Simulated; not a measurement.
# Mg₂SiS₄: crystal structure

Mg₂SiS₄, orthorhombic, space group Pnma (No. 62), a = 12.652 Å, b = 7.405 Å and c = 5.904 Å. This is the relaxed structure, by PBEsol.

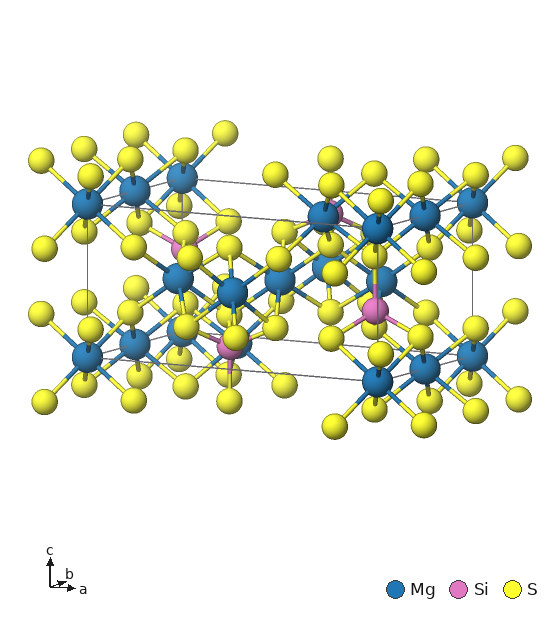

The frame is the conventional cell. Atoms beyond the cell are drawn where they complete the neighbours of those inside.

Around each Mg lie six S, at the corners of a distorted octahedron, 2.55–2.61 Å away. Each Si has four S neighbours, 2.11–2.15 Å away, at the corners of a distorted tetrahedron. The MgS₆ octahedra share edges and corners with one another. No two SiS₄ tetrahedra have an atom in common. Each S is bound to three Mg and one Si. Taken together, the bonds run through the whole crystal in three dimensions.

With 4 formula units in a cell of 553.1 Å³ the density is 2.46 g/cm³. Whether Mg₂SiS₄ takes this structure at room conditions isn't tested here.

Run time: 1.7 min on 4 threads of Arm Neoverse V1, shared host (cell relaxation, PBEsol, Mg2SiS4, 28 atoms, k-mesh 2×4×5, cutoff 420 eV).
